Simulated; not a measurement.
# Tc of TaC (Fm-3m) from its phonons, part 2 of 2

Each step names its level of theory.

So far, coupling constant λ: step 2 (resistivity: PseudoDojo files, PBE PseudoDojo norm-conserving) 0.794; step 3 (coupling and resistivity: finite displacements, PBE) 0.791. Also log mean phonon energy ħω_log (meV): step 2 21.4; step 3 21.5.

## Step 4: Electron–phonon run: spin–orbit coupling

Spin–orbit coupling splits bands near the Fermi level of heavy elements; the run uses the base functional.

This step: DFT PBE, spin-orbit coupling, plane waves, PAW; PAW set soft_1.

File input.yaml:

```yaml
crystal:
  lattice:
    - [0.0, 2.2378791417, 2.2378791417]
    - [2.2378791417, 0.0, 2.2378791417]
    - [2.2378791417, 2.2378791417, 0.0]
  atoms:
    - { symbol: Ta, position: [0.0, 0.0, 0.0] }
    - { symbol: C, position: [0.5, 0.5, 0.5] }
kpoints:
  mp_grid: { grid: [12, 12, 12] }
hamiltonian:
  xc: pbe
  pseudopotentials: { kind: paw_fr, paw: { folder: soft_1 } }
scf:
  occupations: { method: methfessel_paxton, width: 0.2 }
output:
  eigenvalues: true
magnetization:
  noncollinear: true
  spin_orbit: true
phonons:
  method: dfpt
  qmesh: [4, 4, 4]
  temperatures: { t_max: 1000, t_step: 50 }
  qpath:
    path:
      - [[0.0, 0.0, 0.0], [0.5, 0.0, 0.5], [0.625, 0.25, 0.625]]
      - [[0.375, 0.375, 0.75], [0.0, 0.0, 0.0], [0.5, 0.5, 0.5], [0.5, 0.25, 0.75], [0.5, 0.0, 0.5]]
    npoints: 6
  electrical_resistivity:
    mesh: [16, 16, 16]
    temperatures: [20.0, 50.0, 80.0, 100.0, 150.0, 200.0, 273.0, 300.0, 400.0, 500.0, 600.0, 800.0]
  superconductivity: { mesh: [16, 16, 16], eliashberg_equations: false }
```

The run is started by

```sh
$ dft run input.yaml --threads 16 --pin off --max-ram 92160MiB --backend cuda --events-out ev --progress --plain --runs-dir out --max-vram 78GiB
```

Numbers of over 12 decimals in the logs are rounded to 6 here.

What it wrote:

```text
[...]
non-collinear run that drives no moment, with spin-orbit: no starting moment large enough to seed its density (crystal.atoms[].spin), no starting occupations that ask for one, no magnetisation constraint and no magnetic field, so the semilocal B_xc is pinned to zero
concurrent solve slots: 15 of 16 are kept, ahead of what memory takes: no pass of the eigensolver takes more rounds on 15
[...]
Crystal: 2 atoms, lattice volume = 22.415 Å³
Basis set: ecut = 420 eV, 411 PW (Γ), exchange–correlation on 48×48×48 points (8 copies of the dense FFT grid, shifted against one another)
Bands: 26, of which v1, the nominal top of the filled ones, is band 17 counted from 1 (16 counted from 0)
Symmetry: 48 space group operations + 48 with time reversal
k-points: 72 of 1728
Projection manifold: j_resolved (fully-relativistic pseudo-atomic orbitals)
[...]
SCF iter   1: F=—  HF=-10208.934677 eV  |F-HF|=—  |Δ(HF+E_count)|=         —  Δρ=1.11e-1  dr2=3.97e0  dr2_m=0.00e0 (ungated)  ethr=3.10e-3  |M|=0.00e0 ∫|m|=0.00e0 μB  |m|>n=0.0e0 m-floor=0.0e0 τ_xc=0.0e0  β_m=0.30  ⟨swp⟩=5.4  Hψ=4637  notcnv=0
[...]
SCF iter   2: F=—  HF=-10208.221793 eV  |F-HF|=—  |Δ(HF+E_count)|=   7.13e-1  S|Δr|=    0.00e0  Δρ=6.20e-2  dr2=1.22e0  dr2_m=0.00e0 (ungated)  ethr=3.10e-3  |M|=0.00e0 ∫|m|=0.00e0 μB  |m|>n=0.0e0 m-floor=0.0e0 τ_xc=0.0e0  β_m=0.48  ⟨swp⟩=5.8  Hψ=7996  notcnv=0  defer=200
[...]
SCF iter   3: F=—  HF=-10207.928666 eV  |F-HF|=—  |Δ(HF+E_count)|=   2.93e-1  S|Δr|=    0.00e0  Δρ=1.34e-2  dr2=1.63e-2  dr2_m=0.00e0 (ungated)  ethr=3.10e-3  |M|=0.00e0 ∫|m|=0.00e0 μB  |m|>n=0.0e0 m-floor=0.0e0 τ_xc=0.0e0  β_m=0.64  ⟨swp⟩=2.2  Hψ=1960  notcnv=0  defer=810
[...]
SCF iter   9: F=-10207.928986 eV  HF=-10207.928986 eV  |F-HF|=3.64e-12  |Δ(HF+E_count)|=  1.09e-11  S|Δr|=    0.00e0  Δρ=2.98e-8  dr2=1.22e-13  dr2_m=0.00e0 (ungated)  ethr=1.00e-12  |M|=0.00e0 ∫|m|=0.00e0 μB  |m|>n=0.0e0 m-floor=0.0e0 τ_xc=0.0e0  ⟨swp⟩=10.9  Hψ=7046  notcnv=0
SCF 1 converged in 9 iterations: F = -10207.928986 eV  dr2 = 1.22e-13
[...]
NSCF: frozen V_eff on 72 k-points
[...]
SCF 2 converged in 9 iterations: F = -10207.928986 eV  dr2 = 2.47e-13
[...]
SCF converged after 9 iterations
[...]
vibrations of 64 cells: unjudged by the run; compare a larger repeat
[...]
--- Superconductivity: potentials and phonons of a 4×4×4 supercell ---
  pairing by harmonic phonons, in the closed forms alone; spin fluctuations are left out
           mesh         λ    ħω_log (meV)  μ* declared at (meV)
       16×16×16    0.8082          21.230               37.498
          8×8×8    0.7800          21.437               37.415
          4×4×4    0.8480          20.447               35.627
  λ by the species' shares of the modes' patterns: Ta 0.6286, C 0.1797
[...]
0.08     13.352        14.182             -             -             -             -              -
      0.10     11.787        12.445             -             -             -             -              -
      0.12     10.282        10.801             -             -             -             -              -
      0.13      9.555        10.015             -             -             -             -              -
      0.14      8.847         9.254             -             -             -             -              -
      0.16      7.493         7.808             -             -             -             -              -
      0.20      5.066         5.248             -             -             -             -              -
[...]
vibrations of 64 cells: unjudged by the run; compare a larger repeat
[...]
```

It took 50 s on 1 × NVIDIA GB200 with 16 threads of Arm Neoverse V2, shared host; peak memory 11 GiB; 6.2 min of CPU time.

This step gave:

```
zero-point energy                                 : 0.1343 eV/cell
highest frequency, solved or plainly interpolated : 645.8 cm⁻¹
Debye temperature (second moment)                 : 799 K
resistivity at 300 K                              : 17.16 μΩ cm
coupling constant λ                               : 0.8082
density of states at the Fermi level              : 0.3138 states/eV a spin and cell
log mean phonon energy ħω_log                     : 21.23 meV
transport coupling constant λ_tr                  : 1.071, 1.071, 1.071 (xx, yy, zz)
Drude plasma energy                               : 8.061, 8.061, 8.061 eV (xx, yy, zz)
resistivity times mean free path                  : 7.203, 7.203, 7.203 × 10⁻¹⁶ Ω m² (xx, yy, zz)
second-moment phonon energy ħω₂                   : 37.50 meV
coupling λ by branch                              : 0.289, 0.179, 0.163, 0.055, 0.0548, 0.0679 (branches by rank of frequency)
```

Transition temperatures:

```tsv
μ*	McMillan Tc (K)	Allen–Dynes Tc (K)
0.08	13.4	14.2
0.1	11.8	12.4
0.12	10.3	10.8
0.13	9.56	10
0.14	8.85	9.25
0.16	7.49	7.81
0.2	5.07	5.25
```

The Eliashberg function α²F has structure finer than the step of the table below, so its rows give means over 5 meV, whole bins alone (the curve runs from 0.322 to 82.1 meV). Peaks (meV: height): α²F 12.6: 0.625, 19.0: 0.728, 74.4: 1.10, 76.3: 0.654; α²F tr 13.2: 0.952, 19.0: 0.907, 74.4: 1.31, 76.3: 0.746.

The Eliashberg function α²F by phonon energy; means over each step:

```tsv
phonon energy (meV)	α²F	α²F tr
5	7.6e-4	2.2e-4
10	0.141	0.201
15	0.484	0.711
20	0.343	0.416
25	0	0
30	0	0
35	0	0
40	0	0
45	0	0
50	0	0
55	0	0
60	0	0
65	0.0123	0.00740
70	0.355	0.321
75	0.675	0.773
```

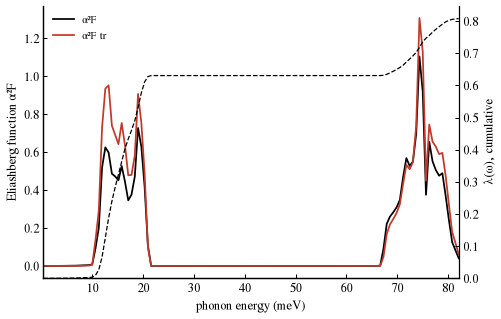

Eliashberg function α²F against phonon energy. The dashed line is the running λ.

The Eliashberg function α²F has structure finer than the step of the table below, so its rows give means over 5 meV, whole bins alone (the curve runs from 0.322 to 82.1 meV). Peaks (meV: height): α²F 12.6: 0.625, 19.0: 0.728, 74.4: 1.10, 76.3: 0.654; Ta 12.6: 0.623, 19.0: 0.722; C 74.4: 1.10, 76.3: 0.652.

The Eliashberg function α²F by phonon energy; means over each step:

```tsv
phonon energy (meV)	α²F	Ta	C
5	7.6e-4	7.2e-4	3.4e-5
10	0.141	0.140	5.6e-4
15	0.484	0.481	0.00268
20	0.343	0.340	0.00261
25	0	0	0
30	0	0	0
35	0	0	0
40	0	0	0
45	0	0	0
50	0	0	0
55	0	0	0
60	0	0	0
65	0.0123	6.2e-4	0.0117
70	0.355	0.00764	0.348
75	0.675	0.00391	0.671
```

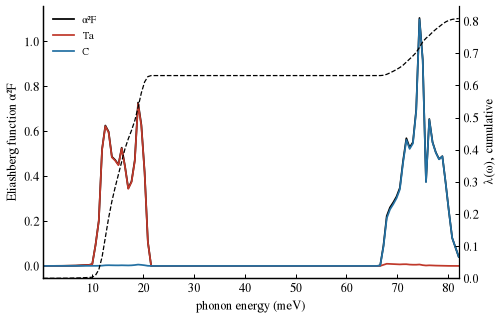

Eliashberg function α²F against phonon energy. The dashed line is the running λ.

## Step 5: Outcome

```json
{
 "meshes": "q 4×4×4, k 12×12×12, scattering 16×16×16",
 "coupling constant λ": "0.808",
 "log mean phonon energy ħω_log": "21.2 meV",
 "Allen–Dynes Tc at μ* = 0.1": "12.4 K",
 "Allen–Dynes Tc at μ* = 0.13": "10 K"
}
```

In the last run (PBE, spin–orbit coupling, q 4×4×4, k 12×12×12, scattering 16×16×16), with λ = 0.81 and ħω_log = 21.2 meV, Tc at μ* = 0.13 is 9.6 K by McMillan's formula and 10 K by Allen and Dynes's. Allen and Dynes's formula meets the measured 10.3 K at μ* near 0.13. Raising μ* from 0.10 to 0.16 lowers the Allen–Dynes value from 12 to 7.8 K. By the run's own test λ is not converged in the fine mesh: it moves by 4 % between the two finest. The run's transport test calls it not converged in the mesh; ρ(300 K) moves by 5 % in the component that moves most. λ of these runs moves by 2 to 4 % between their two finest meshes, and Tc by more, so small gaps between the runs or to the measured value rank nothing. Over the runs, λ takes the values 0.794, 0.791 and 0.808, in the order shown. μ* is a typed number, phonons are harmonic, and spin fluctuations are left out; at μ* = 0.13 McMillan's formula turns 1 % in λ into about 2.3 % in Tc.

Comparison with the measured values:

```
                                                   quantity  measured  Allen–Dynes, PBE, q 4×4×4, fine 16×16×16, PseudoDojo files  Allen–Dynes, PBE, q 4×4×4, fine 16×16×16, displacements  Allen–Dynes, PBE SOC, q 4×4×4, fine 16×16×16
superconducting transition temperature (μ* = 0.13) (kelvin)      10.3                                               9.68 (-6.0 %)                                            9.62 (-6.6 %)                                10.00 (-2.9 %)
```

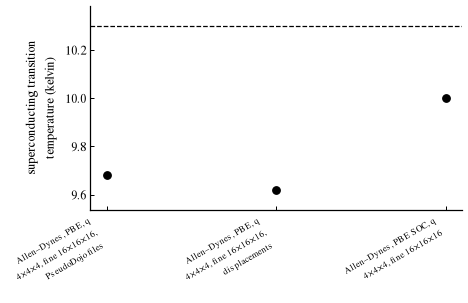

The superconducting transition temperature by level; the dashed line is the measured value.

Measured values from arxiv:2102.02003 (2021).

Verdict: For the superconducting transition temperature, of the levels listed nearest comes Allen–Dynes, PBE SOC, q 4×4×4, fine 16×16×16 (-2.9 %, good agreement) and farthest Allen–Dynes, PBE, q 4×4×4, fine 16×16×16, displacements (-6.6 %, good agreement). Limits of convergence are named above.

[Logs are printed without paths, hosts, clocks, repeated set-up lines and the standing remarks that a program may print on its own settings, such as how far it seeks lower states.]

[Hosts, paths, dates, database ids (printed as entryN), source tags and the programs' standing remarks are cut or masked in the printed files.]
